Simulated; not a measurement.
# Ba2NCl: scans of the energy surface, part 2 of 4

The task, for Ba2NCl: relax the cell and break the symmetry and see whether a relaxation comes back.

DFT PBE, scalar-relativistic, plane waves, PAW.

### Step 3. Full relaxation

Contents of input.yaml:

```yaml
crystal:
  lattice:
    - [2.0661315993, 1.192881635, 7.64794148]
    - [-2.0661315993, 1.192881635, 7.64794148]
    - [0.0, -2.3857632701, 7.64794148]
  atoms:
    - { symbol: Ba, position: [0.23145582, 0.23145582, 0.23145582] }
    - { symbol: Ba, position: [0.76854418, 0.76854418, 0.76854418] }
    - { symbol: "N", position: [0.5, 0.5, 0.5] }
    - { symbol: Cl, position: [0.0, 0.0, 0.0] }
basis:
  ecutwfc: 420
kpoints:
  mp_grid: { grid: [12, 12, 12] }
hamiltonian:
  xc: pbe
scf:
  occupations: { method: gaussian, width: 0.02 }
output:
  forces: true
  stress: true
  eigenvalues: true
  write_density: true
  write_potential: true
  elf: true
  volumetric_format: npy
relax:
  adjacent_minimum: "off"
  f_tol: 0.005
  max_steps: 80
  cell: { stress_tol: 0.05 }
```

Command:

```console
$ dft run input.yaml --threads 1 --pin off --max-ram 2560MiB --backend cpu --events-out ev --progress --plain --runs-dir out
```

Output:

```text
Warning: RAYON_NUM_THREADS=1 ignored (pool sized by the plan → 1); use --threads N
basis.fft_grid_basis auto: the FFT boxes are laid along the combinations [[1, -1, 0], [0, 1, 0], [0, -1, 1]] of the cell's own vectors, 4.132, 8.011 and 4.132 Å long. The dense box has 30×54×30 points. Along the cell's own vectors, as sized, it would have 54×54×54, 3.24 times as many. Of the 12 symmetry operations that the crystal satisfies within crystal.symmetry.tolerance (time reversal apart; of a slab, those that keep its plane) the dense box along the cell's own vectors carries 12, and the one as laid loses 8 of those. basis.fft_grid_basis: typed keeps the cell's own vectors: state it where this run's energies or levels are differenced outside the engine with another run's, or held beside a run that keeps those vectors. Those combinations have planes normal to reciprocal vector 3, as the cell's own vectors have. Each planar average written beside output.write_density, output.write_potential has a row for each plane of the box: 30. The volumetric files lie along those combinations, not along the cell's own vectors: a cube or XSF file states them, and fields.json those of NumPy files.
Engine: dft, aarch64-unknown-linux-gnu
Pseudopotentials: kind: paw
Pseudopotential: Ba, paw, valence charge 10, recommended cutoff 420 eV (normal), Ba.paw
Pseudopotential: N, paw, valence charge 5, recommended cutoff 420 eV (normal), N.paw
Pseudopotential: Cl, paw, valence charge 7, recommended cutoff 420 eV (normal), Cl.paw
Functional definition: PBE
  parameter kappa = 0.804
  parameter beta = 0.06672455060314922
  exchange = pbe_x(kappa = kappa, mu = beta*pi^2/3)
  correlation = pbe_c(beta = beta)
Crystal: 4 atoms, lattice volume = 113.097 Å³
Basis set: ecut = 420 eV, 2197 PW (Γ), FFT grids on a1−a2, a2, −a2+a3, exchange–correlation on 60×108×60 points (8 copies of the dense FFT grid, shifted against one another)
Bands: 20, of which v1, the nominal top of the filled ones, is band 16 counted from 1 (15 counted from 0)
Symmetry: 12 space group operations
Space group: R-3m (ITA 166), of the structure as read, at distance tolerance 4.8e-5 Å
k-points: 189 of 1728
Non-local potential: Ba, projectors of the file, l = 0: 3, l = 1: 2, l = 2: 2, l = 3: 2
Non-local potential: N, projectors of the file, l = 0: 2, l = 1: 2, l = 2: 1
Non-local potential: Cl, projectors of the file, l = 0: 2, l = 1: 2, l = 2: 2
PAW form: soft (Blöchl's): semilocal exchange-correlation on the pseudo side does not see the compensation charge
PAW one-centre angular grid: Ba, 194 points (default); XC on 64 Gauss nodes
PAW one-centre angular grid: N, 110 points (default); XC on 64 Gauss nodes
PAW one-centre angular grid: Cl, 110 points (default); XC on 64 Gauss nodes
Initial density: superposition of atomic densities (neutral atoms: chi_scale 0, normalization atom), corrected by the library's trained network
Initial wavefunctions: pseudopotential atomic-orbital guess
Functional: x = pbe(κ = 0.804, μ = 0.2195149727645171), c = pbe(β = 0.06672455060314922)
SCF iter   1: F=—  HF=-13367.941804 eV  |F-HF|=—  |Δ(HF+E_count)|=         —  Δρ=1.09e-3  dr2=1.72e-3  ethr=1.77e-3  ⟨swp⟩=7.7  Hψ=22206  notcnv=0
preconditioner: auto → Resta (q_TF=auto, 2.211 Å⁻¹)  ε∞=3.6  [insulator: Δε(μ)=1.082 eV  Ē_g=11.366 eV  σ=0.020 eV  W_gap=1.00  n_scr=22 (ndim 8)  ℏωp=18.5 eV  f_vac=0.016  D(μ)=0.00/eV (n_scr^D=0)  ε∞_Penn≈3.6]
SCF iter   2: F=—  HF=-13367.942309 eV  |F-HF|=—  |Δ(HF+E_count)|=   5.05e-4  Δρ=7.53e-4  dr2=1.48e-3  ethr=5.37e-6  ⟨swp⟩=2.0  Hψ=9007  notcnv=0
SCF iter   3: F=—  HF=-13367.942298 eV  |F-HF|=—  |Δ(HF+E_count)|=   1.13e-5  Δρ=4.63e-4  dr2=4.06e-4  ethr=4.62e-6  ⟨swp⟩=2.0  Hψ=4352  notcnv=0
SCF iter   4: F=—  HF=-13367.942413 eV  |F-HF|=—  |Δ(HF+E_count)|=   1.15e-4  Δρ=2.46e-4  dr2=1.16e-4  ethr=1.27e-6  ⟨swp⟩=2.0  Hψ=6315  notcnv=0
SCF iter   5: F=—  HF=-13367.942448 eV  |F-HF|=—  |Δ(HF+E_count)|=   3.53e-5  Δρ=1.16e-4  dr2=2.57e-5  ethr=3.61e-7  ⟨swp⟩=2.0  Hψ=4913  notcnv=0
SCF iter   6: F=—  HF=-13367.942451 eV  |F-HF|=—  |Δ(HF+E_count)|=   2.85e-6  Δρ=1.52e-5  dr2=4.17e-7  ethr=8.04e-8  ⟨swp⟩=2.0  Hψ=6134  notcnv=0
SCF iter   7: F=-13367.942451 eV  HF=-13367.942451 eV  |F-HF|=1.77e-8  |Δ(HF+E_count)|=   4.21e-7  Δρ=3.50e-6  dr2=3.00e-8  ethr=3.13e-10  ⟨swp⟩=10.9  Hψ=31269  notcnv=0
SCF 1 converged in 7 iterations: F = -13367.942451 eV  dr2 = 3.00e-8
relax step   1: F+E_penalty+E_count = -13367.94245140 eV  Δ(F+E_penalty+E_count) = +0.000e0 eV  max|allowed force component| = 1.255e-1 eV/Å  Δτ_max = 0.0000 Å  P = -0.218 GPa  Ω = 113.097 Å³  (7 SCF iters, dr2 threshold 1.00e-7 eV, accepted)
Crystal: 4 atoms, lattice volume = 111.398 Å³
Basis set: ecut = 420 eV, 2173 PW (Γ), FFT grids on a1−a2, a2, −a2+a3, exchange–correlation on 60×108×60 points (8 copies of the dense FFT grid, shifted against one another)
Initial density: handed on by an earlier stage of this run
Initial wavefunctions: those handed on with the density
iter 1 solved again at ethr=4.68e-4 eV; its pass at ethr=3.10e-3 eV (dr2=1.50e-1 eV) is discarded
SCF iter   1: F=—  HF=-13367.937295 eV  |F-HF|=—  |Δ(HF+E_count)|=         —  Δρ=7.93e-3  dr2=1.54e-1  ethr=4.68e-4  ⟨swp⟩=1.0  Hψ=25827  notcnv=0
preconditioner: auto → Resta (q_TF=auto, 2.216 Å⁻¹)  ε∞=3.7  [insulator: Δε(μ)=1.303 eV  Ē_g=11.370 eV  σ=0.020 eV  W_gap=1.00  n_scr=22 (ndim 8)  ℏωp=18.6 eV  f_vac=0.016  D(μ)=0.00/eV (n_scr^D=0)  ε∞_Penn≈3.7]
SCF iter   2: F=—  HF=-13367.917641 eV  |F-HF|=—  |Δ(HF+E_count)|=   1.97e-2  Δρ=5.93e-3  dr2=4.31e-2  ethr=4.68e-4  ⟨swp⟩=3.1  Hψ=6373  notcnv=0
SCF iter   3: F=—  HF=-13367.910378 eV  |F-HF|=—  |Δ(HF+E_count)|=   7.26e-3  Δρ=1.31e-3  dr2=5.80e-3  ethr=1.35e-4  ⟨swp⟩=2.5  Hψ=7342  notcnv=0
SCF iter   4: F=—  HF=-13367.909166 eV  |F-HF|=—  |Δ(HF+E_count)|=   1.21e-3  Δρ=3.37e-4  dr2=2.39e-4  ethr=1.81e-5  ⟨swp⟩=3.1  Hψ=7520  notcnv=0
SCF iter   5: F=—  HF=-13367.909147 eV  |F-HF|=—  |Δ(HF+E_count)|=   1.86e-5  Δρ=5.48e-5  dr2=1.05e-5  ethr=7.46e-7  ⟨swp⟩=2.4  Hψ=6385  notcnv=0
SCF iter   6: F=—  HF=-13367.909146 eV  |F-HF|=—  |Δ(HF+E_count)|=   1.04e-6  Δρ=1.71e-5  dr2=4.53e-7  ethr=3.28e-8  ⟨swp⟩=2.0  Hψ=6046  notcnv=0
SCF iter   7: F=-13367.909146 eV  HF=-13367.909146 eV  |F-HF|=1.32e-8  |Δ(HF+E_count)|=   2.88e-7  Δρ=5.14e-6  dr2=4.93e-8  ethr=1.25e-9  ⟨swp⟩=11.3  Hψ=33515  notcnv=0
SCF 2 converged in 7 iterations: F = -13367.909146 eV  dr2 = 4.93e-8
relax step   2: F+E_penalty+E_count = -13367.90914627 eV  Δ(F+E_penalty+E_count) = +3.331e-2 eV  max|allowed force component| = 5.753e-1 eV/Å  Δτ_max = 0.0619 Å  P = +1.128 GPa  Ω = 111.398 Å³  energy of the carried Pulay correction = +8.493e-4 eV  (7 SCF iters, dr2 threshold 4.00e-7 eV, rejected (line search))
Crystal: 4 atoms, lattice volume = 112.748 Å³
iter 1 solved again at ethr=3.90e-4 eV; its pass at ethr=3.10e-3 eV (dr2=1.25e-1 eV) is discarded
SCF iter   1: F=—  HF=-13367.965763 eV  |F-HF|=—  |Δ(HF+E_count)|=         —  Δρ=6.96e-3  dr2=1.25e-1  ethr=3.90e-4  ⟨swp⟩=1.0  Hψ=25120  notcnv=0
preconditioner: auto → Resta (q_TF=auto, 2.212 Å⁻¹)  ε∞=3.7  [insulator: Δε(μ)=0.909 eV  Ē_g=11.333 eV  σ=0.020 eV  W_gap=1.00  n_scr=22 (ndim 8)  ℏωp=18.5 eV  f_vac=0.011  D(μ)=0.00/eV (n_scr^D=0)  ε∞_Penn≈3.7]
SCF iter   2: F=—  HF=-13367.952168 eV  |F-HF|=—  |Δ(HF+E_count)|=   1.36e-2  Δρ=5.67e-3  dr2=4.09e-2  ethr=3.90e-4  ⟨swp⟩=3.0  Hψ=6271  notcnv=0
SCF iter   3: F=—  HF=-13367.945208 eV  |F-HF|=—  |Δ(HF+E_count)|=   6.96e-3  Δρ=1.09e-3  dr2=4.01e-3  ethr=1.28e-4  ⟨swp⟩=2.3  Hψ=7386  notcnv=0
SCF iter   4: F=—  HF=-13367.944364 eV  |F-HF|=—  |Δ(HF+E_count)|=   8.44e-4  Δρ=2.90e-4  dr2=1.91e-4  ethr=1.25e-5  ⟨swp⟩=3.0  Hψ=7330  notcnv=0
SCF iter   5: F=—  HF=-13367.944334 eV  |F-HF|=—  |Δ(HF+E_count)|=   3.06e-5  Δρ=4.94e-5  dr2=3.04e-6  ethr=5.97e-7  ⟨swp⟩=2.5  Hψ=6377  notcnv=0
SCF iter   6: F=—  HF=-13367.944340 eV  |F-HF|=—  |Δ(HF+E_count)|=   6.62e-6  Δρ=1.73e-5  dr2=3.46e-7  ethr=9.49e-9  ⟨swp⟩=2.1  Hψ=6322  notcnv=0
SCF iter   7: F=—  HF=-13367.944341 eV  |F-HF|=—  |Δ(HF+E_count)|=   2.11e-7  Δρ=3.68e-6  dr2=2.42e-8  ethr=1.08e-9  ⟨swp⟩=2.4  Hψ=6658  notcnv=0
SCF iter   8: F=—  HF=-13367.944341 eV  |F-HF|=—  |Δ(HF+E_count)|=   9.98e-9  Δρ=1.13e-6  dr2=1.52e-9  ethr=7.55e-11  ⟨swp⟩=2.0  Hψ=6208  notcnv=0
SCF iter   9: F=—  HF=-13367.944341 eV  |F-HF|=—  |Δ(HF+E_count)|=   3.45e-9  Δρ=1.82e-7  dr2=5.27e-11  ethr=4.74e-12  ⟨swp⟩=2.0  Hψ=6388  notcnv=0
SCF iter  10: F=-13367.944341 eV  HF=-13367.944341 eV  |F-HF|=1.82e-12  |Δ(HF+E_count)|=  1.49e-10  Δρ=3.37e-8  dr2=1.54e-12  ethr=1.00e-12  ⟨swp⟩=6.1  Hψ=18659  notcnv=0
the search or the solves at the SCF's close seem to have found levels that the self-consistency loop had missed (the run counts 1). By its estimate they hold under 1e-12 electrons; where the run keeps them, the occupations were computed again with them
SCF 3 converged in 10 iterations: F = -13367.944341 eV  dr2 = 1.54e-12
relax step   3: F+E_penalty+E_count = -13367.94434067 eV  Δ(F+E_penalty+E_count) = -1.889e-3 eV  max|allowed force component| = 4.704e-3 eV/Å  Δτ_max = 0.0111 Å  P = +0.018 GPa  Ω = 112.748 Å³  energy of the carried Pulay correction = +1.734e-4 eV  (10 SCF iters, accepted)
Crystal: 4 atoms, lattice volume = 112.716 Å³
iter 1 solved again at ethr=3.85e-8 eV; its pass at ethr=3.10e-3 eV (dr2=1.23e-5 eV) is discarded
SCF iter   1: F=—  HF=-13367.944408 eV  |F-HF|=—  |Δ(HF+E_count)|=         —  Δρ=8.44e-5  dr2=9.05e-6  ethr=3.85e-8  ⟨swp⟩=3.1  Hψ=25954  notcnv=0
preconditioner: auto → Resta (q_TF=auto, 2.212 Å⁻¹)  ε∞=3.7  [insulator: Δε(μ)=1.099 eV  Ē_g=11.355 eV  σ=0.020 eV  W_gap=1.00  n_scr=22 (ndim 8)  ℏωp=18.5 eV  f_vac=0.013  D(μ)=0.00/eV (n_scr^D=0)  ε∞_Penn≈3.7]
SCF iter   2: F=—  HF=-13367.944414 eV  |F-HF|=—  |Δ(HF+E_count)|=   5.75e-6  Δρ=5.16e-5  dr2=3.58e-6  ethr=2.83e-8  ⟨swp⟩=2.0  Hψ=5103  notcnv=0
SCF iter   3: F=—  HF=-13367.944414 eV  |F-HF|=—  |Δ(HF+E_count)|=   1.22e-7  Δρ=2.97e-5  dr2=1.07e-6  ethr=1.12e-8  ⟨swp⟩=2.0  Hψ=5047  notcnv=0
SCF iter   4: F=—  HF=-13367.944414 eV  |F-HF|=—  |Δ(HF+E_count)|=   4.00e-7  Δρ=1.34e-5  dr2=2.41e-7  ethr=3.35e-9  ⟨swp⟩=2.4  Hψ=4709  notcnv=0
SCF iter   5: F=-13367.944414 eV  HF=-13367.944414 eV  |F-HF|=1.09e-8  |Δ(HF+E_count)|=   1.31e-7  Δρ=3.11e-6  dr2=1.47e-8  ethr=6.67e-11  ⟨swp⟩=6.8  Hψ=25143  notcnv=0
SCF 4 converged in 5 iterations: F = -13367.944414 eV  dr2 = 1.47e-8
relax step   4: F+E_penalty+E_count = -13367.94441424 eV  Δ(F+E_penalty+E_count) = -7.356e-5 eV  max|allowed force component| = 1.499e-3 eV/Å  Δτ_max = 0.0007 Å  P = +0.030 GPa  Ω = 112.716 Å³  energy of the carried Pulay correction = +1.893e-4 eV  (5 SCF iters, dr2 threshold 2.14e-8 eV, accepted)
Crystal: 4 atoms, lattice volume = 112.750 Å³
iter 1 solved again at ethr=2.35e-8 eV; its pass at ethr=3.10e-3 eV (dr2=7.53e-6 eV) is discarded
SCF iter   1: F=—  HF=-13367.944406 eV  |F-HF|=—  |Δ(HF+E_count)|=         —  Δρ=4.25e-5  dr2=6.29e-6  ethr=2.35e-8  ⟨swp⟩=2.1  Hψ=23453  notcnv=0
preconditioner: auto → Resta (q_TF=auto, 2.212 Å⁻¹)  ε∞=3.7  [insulator: Δε(μ)=1.099 eV  Ē_g=11.354 eV  σ=0.020 eV  W_gap=1.00  n_scr=22 (ndim 8)  ℏωp=18.5 eV  f_vac=0.013  D(μ)=0.00/eV (n_scr^D=0)  ε∞_Penn≈3.7]
SCF iter   2: F=—  HF=-13367.944411 eV  |F-HF|=—  |Δ(HF+E_count)|=   4.48e-6  Δρ=3.24e-5  dr2=1.75e-6  ethr=1.96e-8  ⟨swp⟩=2.0  Hψ=4914  notcnv=0
SCF iter   3: F=—  HF=-13367.944410 eV  |F-HF|=—  |Δ(HF+E_count)|=   7.62e-8  Δρ=2.04e-5  dr2=9.83e-7  ethr=5.46e-9  ⟨swp⟩=2.0  Hψ=5103  notcnv=0
SCF iter   4: F=—  HF=-13367.944410 eV  |F-HF|=—  |Δ(HF+E_count)|=   4.53e-8  Δρ=6.95e-6  dr2=8.74e-8  ethr=3.07e-9  ⟨swp⟩=2.5  Hψ=5362  notcnv=0
SCF iter   5: F=-13367.944410 eV  HF=-13367.944410 eV  |F-HF|=2.50e-9  |Δ(HF+E_count)|=   2.62e-8  Δρ=1.42e-6  dr2=3.76e-9  ethr=2.38e-11  ⟨swp⟩=6.3  Hψ=26002  notcnv=0
SCF 5 converged in 5 iterations: F = -13367.944410 eV  dr2 = 3.76e-9
relax step   5: F+E_penalty+E_count = -13367.94441047 eV  Δ(F+E_penalty+E_count) = +3.766e-6 eV  max|allowed force component| = 1.096e-3 eV/Å  Δτ_max = 0.0003 Å  P = +0.017 GPa  Ω = 112.750 Å³  energy of the carried Pulay correction = +1.726e-4 eV  (5 SCF iters, dr2 threshold 7.61e-9 eV, accepted)
Initial wavefunctions: pseudopotential atomic-orbital guess (no wavefunctions were taken with the density)
iter 1 solved again at ethr=1.80e-6 eV; its pass at ethr=3.10e-3 eV (dr2=5.76e-4 eV) is discarded
SCF iter   1: F=—  HF=-13367.944242 eV  |F-HF|=—  |Δ(HF+E_count)|=         —  Δρ=9.67e-6  dr2=3.34e-8  ethr=1.80e-6  ⟨swp⟩=2.9  Hψ=30877  notcnv=0
eigensolver tolerance schedule: the retry pair's looser diagonalisation over-reported the residual by 17225.50 of it (diagonalisation noise at an unbounded share of the residual, at the tolerance the schedule requests for it); recorded, not acted on — ethr = c·dr2/N_el stays at c = 1.0e-1
preconditioner: auto → Resta (q_TF=auto, 2.212 Å⁻¹)  ε∞=3.7  [insulator: Δε(μ)=1.100 eV  Ē_g=11.353 eV  σ=0.020 eV  W_gap=1.00  n_scr=22 (ndim 8)  ℏωp=18.5 eV  f_vac=0.013  D(μ)=0.00/eV (n_scr^D=0)  ε∞_Penn≈3.7]
SCF iter   2: F=—  HF=-13367.944248 eV  |F-HF|=—  |Δ(HF+E_count)|=   6.56e-6  Δρ=5.77e-6  dr2=2.75e-8  ethr=1.04e-10  ⟨swp⟩=3.0  Hψ=9653  notcnv=0
SCF iter   3: F=—  HF=-13367.944248 eV  |F-HF|=—  |Δ(HF+E_count)|=   6.09e-9  Δρ=3.47e-6  dr2=4.09e-9  ethr=8.60e-11  ⟨swp⟩=2.0  Hψ=4503  notcnv=0
SCF iter   4: F=—  HF=-13367.944248 eV  |F-HF|=—  |Δ(HF+E_count)|=   9.28e-9  Δρ=1.53e-6  dr2=1.29e-9  ethr=1.28e-11  ⟨swp⟩=2.8  Hψ=6189  notcnv=0
SCF iter   5: F=—  HF=-13367.944248 eV  |F-HF|=—  |Δ(HF+E_count)|=   2.39e-9  Δρ=2.04e-7  dr2=7.55e-11  ethr=4.02e-12  ⟨swp⟩=2.0  Hψ=6237  notcnv=0
SCF iter   6: F=-13367.944248 eV  HF=-13367.944248 eV  |F-HF|=9.09e-12  |Δ(HF+E_count)|=  4.55e-11  Δρ=7.11e-8  dr2=8.42e-12  ethr=1.00e-12  ⟨swp⟩=5.8  Hψ=17262  notcnv=0
SCF 6 converged in 6 iterations: F = -13367.944248 eV  dr2 = 8.42e-12
relax step   6: F+E_penalty+E_count = -13367.94424835 eV  Δ(F+E_penalty+E_count) = +1.621e-4 eV  max|allowed force component| = 1.124e-3 eV/Å  Δτ_max = 0.0000 Å  P = +0.015 GPa  Ω = 112.750 Å³  stress off target by 1.85e-2 GPa  SCF on the basis re-selected at this cell (its energy is not comparable with the rows above)  (6 SCF iters)
basis re-selected at this cell: Δ(F+E_penalty+E_count) = +1.621e-4 eV, ΔP = -0.002 GPa vs the last step (what re-selecting the basis moved, of the pressure what is left beyond the Pulay correction that the steps carried, after the strain that the cell walked since its last selection, with what the two solves' SCF thresholds leave and, on support functions, any second-order correction that the steps lacked; it is no measure of the basis error at this ecutwfc). This SCF's stress stands 1.85e-2 GPa from its target on what of the cell is left free (relax.cell.stress_tol is 5.00e-2 GPa) and its largest allowed force component is 1.12e-3 eV/Å (relax.f_tol is 5.00e-3 eV/Å): within both
SCF converged after 6 iterations
Free energy (F): -13367.944248 eV
Harris-Foulkes:  -13367.944248 eV  (|F-HF|=9.09e-12)
Internal energy: -13367.944248 eV  (E = F + TS)
E sigma→0 (E₀):  -13367.944248 eV
Fermi energy:    8.366021 eV
--- Per-component energies (eV) ---
  E_band       = -86.279158
  E_kinetic    = 627.567805
  E_local      = -1022.547945  (includes V_loc(G=0)·N_el)
  E_nonlocal   = 188.437940
  E_hartree    = 339.559472
  E_xc         = -505.411483
  E_vxc        = -472.321261  (∫ρ·V_xc dr)
  E_paw        = -11237.479350  (= ΣΔE_a)
  E_vpaw       = -86.534821  (= ΣTr[D̂ρ^β])
  E_aug_tail   = 0.000174  (compensation charges beyond the density's cutoff)
  E_ewald      = -1758.070861
  E_smearing   = -0.000000  (= −TS)
  E_closure    = -0.000000  (closes the sum)
  Σ components = -13367.944248   (vs F -13367.944248, Δ=0.00e0)
--- Forces (eV/Å), atoms counted from 1 ---
  atom   1  Ba     0.00000000     0.00000000    -0.00112352
  atom   2  Ba     0.00000000    -0.00000000     0.00112352
  atom   3  N     -0.00000000    -0.00000000    -0.00000000
  atom   4  Cl     0.00000000     0.00000000     0.00000000
  max |Σ_I F_I| component: 1.68e-29 eV/Å
--- Stress (GPa, compression-positive) ---
        0.012753       0.000000       0.000000
        0.000000       0.012753      -0.000000
        0.000000      -0.000000       0.018489
  P = ⅓ Tr σ = 0.0147 GPa (0.147 kbar)
--- Band table (eV; the first three rows and the last of 189) ---
  k-point 0: bands = ["-19.2367", "-19.0826", "-8.3113", "-5.3288", "-4.1257", "-4.1257", "-4.1190", "-4.0064", "-4.0064", "-2.1164", "3.2781", "4.0051", "4.0051", "6.6711", "7.2164", "7.2164", "9.5833", "10.6044", "11.1514", "11.1514"]
  k-point 1: bands = ["-19.2287", "-19.0794", "-8.2993", "-5.3458", "-4.2430", "-4.1489", "-4.0713", "-4.0408", "-4.0102", "-2.1019", "3.2931", "3.9392", "3.9930", "6.7316", "7.1533", "7.2390", "9.8321", "10.6715", "10.8267", "11.2835"]
  k-point 2: bands = ["-19.2064", "-19.0711", "-8.2674", "-5.3891", "-4.4469", "-4.2060", "-4.1216", "-4.0584", "-4.0258", "-2.0715", "3.3154", "3.7528", "3.9596", "6.8879", "7.1314", "7.2976", "10.1552", "10.4733", "11.1256", "11.6523"]
  k-point 188: bands = ["-19.2318", "-19.0879", "-8.2881", "-5.4817", "-4.1268", "-4.1268", "-4.0054", "-4.0054", "-3.9187", "-2.1842", "3.2872", "4.0175", "4.0175", "6.4246", "7.1442", "7.1442", "10.4737", "10.7124", "11.3151", "11.4462"]
--- Relaxed structure (5 steps of the walk, 4 accepted, 1 SCFs on fresh bases) ---
  F+E_penalty+E_count = -13367.94424835 eV   max|allowed force component| = 1.124e-3 eV/Å   (the final SCF, on the basis selected at the relaxed cell)
  cell:  # Å, volume = 112.7496 Å³
    - [2.061427410730642, 1.1901656704835182, 7.659285388909816]
    - [-2.061427410730642, 1.1901656704835182, 7.659285388909816]
    - [-3.5078389855722165e-33, -2.38033134101711, 7.659285388902035]
  atoms:
    - { symbol: Ba, position: [0.23092657449159965, 0.23092657449159965, 0.2309265744915997] }
    - { symbol: Ba, position: [0.7690734255084, 0.7690734255084, 0.7690734255084001] }
    - { symbol: N, position: [0.4999999999999999, 0.4999999999999999, 0.49999999999999994] }
    - { symbol: Cl, position: [-1.8901856145713664e-20, -1.8901856145713664e-20, -1.8901856145296865e-20] }
```

Run time: 3.1 min. Hardware: 1 thread of Arm Neoverse V1, shared host; peak memory 0.64 GiB.

The steps of the relaxation:

| step | energy from step 1 (eV/cell) | largest force component (eV/Å) | pressure (GPa) | volume (Å³) |
| --- | --- | --- | --- | --- |
| 1 | 0.0000 | 0.1255 | -0.22 | 113.10 |
| 2 | 0.0333 | 0.5753 | 1.13 | 111.40 |
| 3 | -0.0019 | 0.0047 | 0.02 | 112.75 |
| 4 | -0.0020 | 0.0015 | 0.03 | 112.72 |
| 5 | -0.0020 | 0.0011 | 0.02 | 112.75 |
| 6 | -0.0018 | 0.0011 | 0.01 | 112.75 |

Step 1 is the start. Step 6 repeats the geometry before it on a plane-wave basis chosen anew for that cell, so its energy need not be comparable with the rows above. Step 2 was tried and not accepted.

Lengths and angles in the start's conventional setting:

|  | before | after | change |
| --- | --- | --- | --- |
| a (Å) | 4.132 | 4.123 | -0.2 % |
| b (Å) | 4.132 | 4.123 | -0.2 % |
| c (Å) | 22.944 | 22.978 | +0.1 % |
| volume (Å³/atom) | 28.27 | 28.19 | -0.3 % |
| shortest distance (Å) | 2.811 | 2.801 | -0.4 % |
| space group (0.01 Å) | R-3m | R-3m | same |

The run keeps the 12 symmetry operations of the start, so it could not have lowered the symmetry.

The maps below are laid out on this run's own conventional cell (a, b, c = 4.123, 4.123, 22.978 Å).

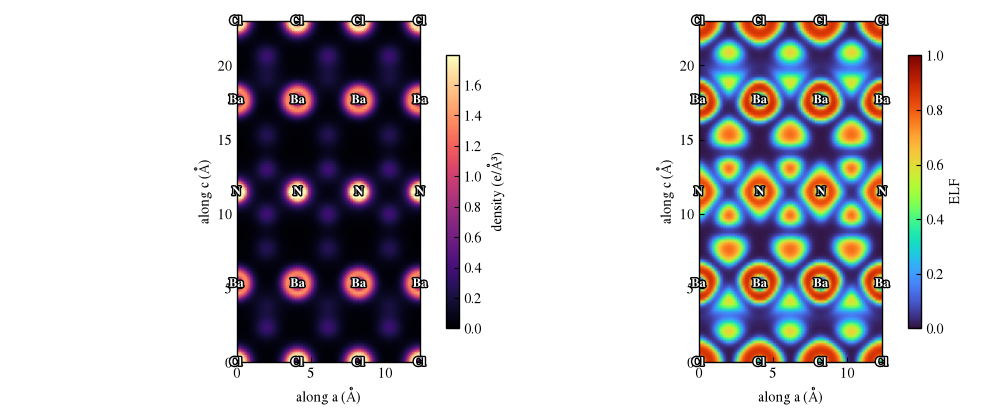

Density (left) and ELF (right) in a lattice plane of the grid's cell (edges 4.12 and 22.98 Å, at 0.000 of the third edge), which holds Ba and N and Cl. Only atoms in the plane are labelled; the density scale stops at 1.80 e/Å³. Both are smooth fields of the valence electrons: close to the nuclei they are not physical.

Maxima of ELF outside the ion cores: 0.87 in the shell around Cl, 0.8 Å from Cl; 0.83 in the shell around N, 0.7 Å from N.

[end of part 2 of 4]
